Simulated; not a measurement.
Single-point calculation, with input and output: Al2CuIr

- system: Al2CuIr (Cmme, 8 atoms in the cell)
- method: DFT LDA, scalar-relativistic, plane waves, PAW, no spin polarisation

The structure derives from a Materials Project entry. Figures and captions count atoms from 1; the log counts them from 0 in places.

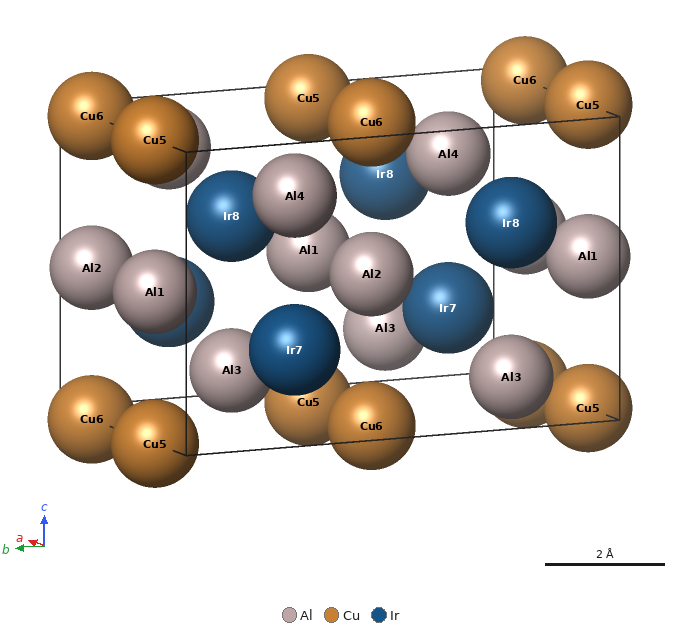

The structure (spheres-only view of the cell 2 times as large as that of the calculation, set on its symmetry axes, seen at an oblique angle; atoms are numbered from 1 in the order of the input). An atom can appear more than once, as a periodic image.

## Input
```yaml
crystal:
  lattice:
    - [2.53484593, -4.02790642, 0.0]
    - [2.53484593, 4.02790642, 0.0]
    - [0.0, 0.0, 5.20304619]
  atoms:
    - { symbol: Al, position: [0.25, 0.25, 0.5] }
    - { symbol: Al, position: [0.75, 0.75, 0.5] }
    - { symbol: Al, position: [0.75, 0.25, 0.17188059] }
    - { symbol: Al, position: [0.25, 0.75, 0.82811941] }
    - { symbol: Cu, position: [0.25, 0.25, 0.0] }
    - { symbol: Cu, position: [0.75, 0.75, 0.0] }
    - { symbol: Ir, position: [0.25, 0.75, 0.31958356] }
    - { symbol: Ir, position: [0.75, 0.25, 0.68041644] }
basis:
  ecutwfc: 500
  fft_grid_basis: typed
kpoints:
  mp_grid: { grid: [8, 8, 8] }
hamiltonian:
  xc: lda
  pseudopotentials: { kind: paw }
scf:
  occupations: { method: gaussian, width: 0.05 }
  n_extra_bands: 8
output:
  forces: true
  stress: false
  eigenvalues: true
  bader: false
  write_density: false
  volumetric_format: npy
  band_densities:
    - { e_range: [-0.25, 0.25] }
    - { e_range: [-1.2, 0.0] }
    - { e_range: [0.0, 1.2] }
    - { e_range: [-11.85, -7.89] }
    - { e_range: [-7.89, -3.94] }
  dos:
    e_range: [-30, 8]
    de: 0.02
    method: { smearing: { sigma: 0.03, scheme: gaussian } }
    projected: { site_lists: { Al: [Al], Cu: [Cu], Ir: [Ir] } }
checkpoint:
  read: start.run
  write: ck
  compress: false
  write_wavefunctions: false
  write_every: 100000
```

Hardware: 2 threads of Arm Neoverse N1, 98 GiB of memory available, shared host.

Launch command:
```bash
dft run input.yaml --threads 2 --pin off --max-ram 4096MiB --backend cpu --events-out ev --progress --plain --runs-dir out
```

## The program's output
```
scf.n_extra_bands = 8 over 42 filled bands (N_el = 84.0): the run solves 50 bands
Engine: dft, aarch64-unknown-linux-gnu
Pseudopotentials: kind: paw
Pseudopotential: Al, paw, valence charge 3, recommended cutoff 420 eV (normal), Al.paw
Pseudopotential: Cu, paw, valence charge 19, recommended cutoff 420 eV (normal), Cu.paw
Pseudopotential: Ir, paw, valence charge 17, recommended cutoff 420 eV (normal), Ir.paw
Functional definition: SPW92
  exchange = slater_x
  correlation = pw_c
Crystal: 8 atoms, lattice volume = 106.247 Å³
Basis set: ecut = 500 eV, 2713 PW (Γ)
Bands: 50, of which v1, the nominal top of the filled ones, is band 42 counted from 1 (41 counted from 0)
Symmetry: 8 space group operations
Space group: Cmme (ITA 67), of the structure as read, at distance tolerance 4.7e-5 Å
k-points: 105 of 512
Non-local potential: Al, projectors of the file, l = 0: 2, l = 1: 2, l = 2: 1
Non-local potential: Cu, projectors of the file, l = 0: 3, l = 1: 2, l = 2: 3, l = 3: 1
Non-local potential: Ir, projectors of the file, l = 0: 3, l = 1: 2, l = 2: 2, l = 3: 1
PAW form: soft (Blöchl's): semilocal exchange-correlation on the pseudo side does not see the compensation charge
PAW frozen core: Al, regenerated for the run's functional, and the local potential with it (the file was generated under x = pbe(κ = 0.804, μ = 0.2195149727645171), c = pbe(β = 0.06672455060314922))
PAW frozen core: Cu, regenerated for the run's functional, and the local potential with it (the file was generated under x = pbe(κ = 0.804, μ = 0.2195149727645171), c = pbe(β = 0.06672455060314922))
PAW frozen core: Ir, regenerated for the run's functional, and the local potential with it (the file was generated under x = pbe(κ = 0.804, μ = 0.2195149727645171), c = pbe(β = 0.06672455060314922))
PAW one-centre angular grid: Al, 110 points (default); XC on 64 Gauss nodes
PAW one-centre angular grid: Cu, 590 points (default); XC on 64 Gauss nodes
PAW one-centre angular grid: Ir, 590 points (default); XC on 64 Gauss nodes
Initial density: read from a saved state, or passed on in memory by an earlier SCF of this step, an earlier step, the calling program or the single point that the run made first
Stability of the state it starts from, as read at its close in the unpolarized treatment: not read negative (Ritz values of 1 − χ₀K, real part plus size of imaginary part, from 0.83 to 1.3, by its mixing steps under the symmetry group of the SCF that read it)
Initial wavefunctions: pseudopotential atomic-orbital guess
Functional: x = slater, c = lda
iter 1 solved again at ethr=2.09e-7 eV; its pass at ethr=3.10e-3 eV (dr2=1.75e-4 eV) is discarded
SCF iter   1: F=—  HF=-38495.139892 eV  |F-HF|=—  |Δ(HF+E_count)|=         —  Δρ=5.19e-6  dr2=2.46e-8  ethr=2.09e-7  ⟨swp⟩=3.0  Hψ=34087  notcnv=0
eigensolver tolerance schedule: the retry pair's looser diagonalisation over-reported the residual by 7134.26 of it (diagonalisation noise at 0.92 of the residual, at the tolerance the schedule requests for it); recorded, not acted on — ethr = c·dr2/N_el stays at c = 1.0e-1
preconditioner: auto → Kerker (q_TF=auto, 2.624 Å⁻¹)  [metal: Δε(μ)=0.016 eV  Ē_g=7.311 eV  σ=0.050 eV  W_gap=0.17  n_scr=24 (ndim 8)  ℏωp=26.0 eV  f_vac=0.000  D(μ)=1.01/eV (n_scr^D=2)]
SCF iter   2: F=—  HF=-38495.139888 eV  |F-HF|=—  |Δ(HF+E_count)|=   3.18e-6  Δρ=6.02e-6  dr2=2.44e-8  ethr=2.93e-11  ⟨swp⟩=6.7  Hψ=20753  notcnv=0
SCF iter   3: F=-38495.139889 eV  HF=-38495.139889 eV  |F-HF|=4.92e-9  |Δ(HF+E_count)|=   1.26e-8  Δρ=2.52e-6  dr2=7.73e-9  ethr=2.91e-11  ⟨swp⟩=2.0  Hψ=17101  notcnv=0
SCF 1 converged in 3 iterations: F = -38495.139889 eV  dr2 = 7.73e-9
  greatest PAW one-centre occupation: 1.000 electrons in one spin orbital (limit 2), on the Cu atom at site 5 (counted from 0), in its partial waves of l = 0
NSCF: frozen V_eff on 9 k-points
SCF converged after 3 iterations
Free energy (F): -38495.139889 eV
Harris-Foulkes:  -38495.139889 eV  (|F-HF|=4.92e-9)
Internal energy: -38495.138621 eV  (E = F + TS)
E sigma→0 (E₀):  -38495.139255 eV
Entropy (-TS):   -0.001268 eV (-0.158 meV/atom)
Fermi energy:    15.761329 eV
--- Per-component energies (eV) ---
  E_band       = -1174.787932
  E_kinetic    = 1954.680463
  E_local      = -14272.680359  (includes V_loc(G=0)·N_el)
  E_nonlocal   = 988.836281
  E_hartree    = 6254.016411
  E_xc         = -875.913860
  E_vxc        = -957.814044  (∫ρ·V_xc dr)
  E_paw        = -22866.066644  (= ΣΔE_a)
  E_vpaw       = -1395.853804  (= ΣTr[D̂ρ^β])
  E_aug_tail   = 0.000171  (compensation charges beyond the density's cutoff)
  E_ewald      = -9679.956474
  E_core_change = 1.945391  (= ΣΔE_core)
  E_smearing   = -0.001268  (= −TS)
  E_closure    = 0.000000  (closes the sum)
  Σ components = -38495.139889   (vs F -38495.139889, Δ=0.00e0)
--- Forces (eV/Å), atoms counted from 1 ---
  atom   1  Al     0.00000000     0.00000000    -0.00000000
  atom   2  Al     0.00000000    -0.00000000     0.00000000
  atom   3  Al     0.00000000    -0.00000000    -0.07126057
  atom   4  Al     0.00000000     0.00000000     0.07126057
  atom   5  Cu     0.00000000    -0.00000000    -0.00000000
  atom   6  Cu     0.00000000     0.00000000     0.00000000
  atom   7  Ir     0.00000000    -0.00000000    -0.03628974
  atom   8  Ir     0.00000000     0.00000000     0.03628974
  max |Σ_I F_I| component: 1.39e-17 eV/Å
--- Band table (eV; the first three rows and the last of 105) ---
  k-point 0: bands = ["-97.1747", "-97.1694", "-76.8349", "-76.8325", "-55.0048", "-54.9997", "-54.9993", "-54.9941", "-54.9874", "-54.9244", "-33.7258", "-33.7186", "-33.6817", "-33.6757", "-33.6546", "-33.6224", "3.9311", "8.2155", "8.6316", "9.2436", "10.1680", "10.2445", "10.6630", "10.6685", "10.8250", "11.2998", "11.5670", "11.8005", "11.8506", "11.8768", "11.9473", "11.9528", "12.2882", "12.3674", "12.3820", "12.5092", "12.7098", "12.8267", "13.1610", "13.2937", "13.6744", "13.7394", "16.9213", "17.7418", "18.3601", "18.4558", "18.8795", "19.3652", "19.4101", "19.4386"]
  k-point 1: bands = ["-97.1747", "-97.1694", "-76.8349", "-76.8325", "-55.0048", "-54.9997", "-54.9993", "-54.9941", "-54.9874", "-54.9244", "-33.7258", "-33.7186", "-33.6815", "-33.6756", "-33.6549", "-33.6225", "4.0246", "7.8237", "8.8205", "9.3061", "9.9953", "10.4395", "10.5908", "10.7277", "10.8395", "11.3110", "11.4860", "11.5635", "11.7734", "11.8418", "11.8546", "11.9217", "12.1623", "12.3291", "12.4117", "12.5400", "12.7489", "12.9468", "13.2229", "13.5414", "14.0465", "14.0605", "16.9078", "17.7434", "17.8993", "18.1163", "18.7460", "19.1486", "19.1767", "19.2312"]
  k-point 2: bands = ["-97.1747", "-97.1694", "-76.8349", "-76.8325", "-55.0048", "-54.9997", "-54.9993", "-54.9941", "-54.9874", "-54.9244", "-33.7257", "-33.7187", "-33.6812", "-33.6754", "-33.6556", "-33.6227", "4.2999", "7.0764", "9.1198", "9.4858", "10.0132", "10.4909", "10.5005", "10.7939", "10.8900", "11.2834", "11.3352", "11.3697", "11.3698", "11.6060", "11.6540", "11.8167", "11.8564", "12.3050", "12.3761", "12.7458", "13.1198", "13.1425", "13.2082", "14.1683", "14.7216", "15.0064", "16.8781", "17.1217", "17.5134", "17.7478", "18.4857", "18.5879", "18.7246", "18.8556"]
  k-point 104: bands = ["-97.1747", "-97.1694", "-76.8349", "-76.8325", "-55.0048", "-54.9998", "-54.9993", "-54.9940", "-54.9874", "-54.9244", "-33.7274", "-33.7187", "-33.6804", "-33.6756", "-33.6564", "-33.6232", "7.2607", "7.2905", "7.7473", "7.9758", "9.1505", "9.6767", "10.4940", "10.6919", "10.7606", "10.9687", "10.9734", "11.0045", "11.4519", "11.6118", "11.6337", "12.1446", "12.2022", "12.2867", "12.5097", "12.6215", "12.6720", "12.7957", "13.1826", "13.3357", "13.7039", "14.3112", "15.5678", "16.2072", "19.2318", "19.7649", "20.7901", "21.1748", "21.1817", "21.4452"]
--- Band densities, each state counted as filled ---
  window                                       electrons  max residual (eV)  cut levels
  e_range: [-0.25, 0.25]                        0.269531             3.5e-5           0
  e_range: [-1.2, 0]                            1.039062             2.2e-6           0
  e_range: [0, 1.2]                             3.015625             1.2e-4           0
  e_range: [-11.85, -7.89]                      4.117188             1.3e-6           0
  e_range: [-7.89, -3.94]                      25.894531             1.7e-6           0
```

## Results in brief

- outcome: converged
- space group (tolerance 0.01 Å): Cmme (67)
- electrons treated: 84
- free energy: −38495.1399 eV
- Fermi energy: 15.761 eV
- gap on the k-point mesh: none (metallic)
- largest force (length of the vector): 0.071 eV/Å
- wall time: 40 s (CPU time 79 s)
- peak memory: 0.72 GiB

## Notes

Spin–orbit coupling is left out, which matters for Ir.
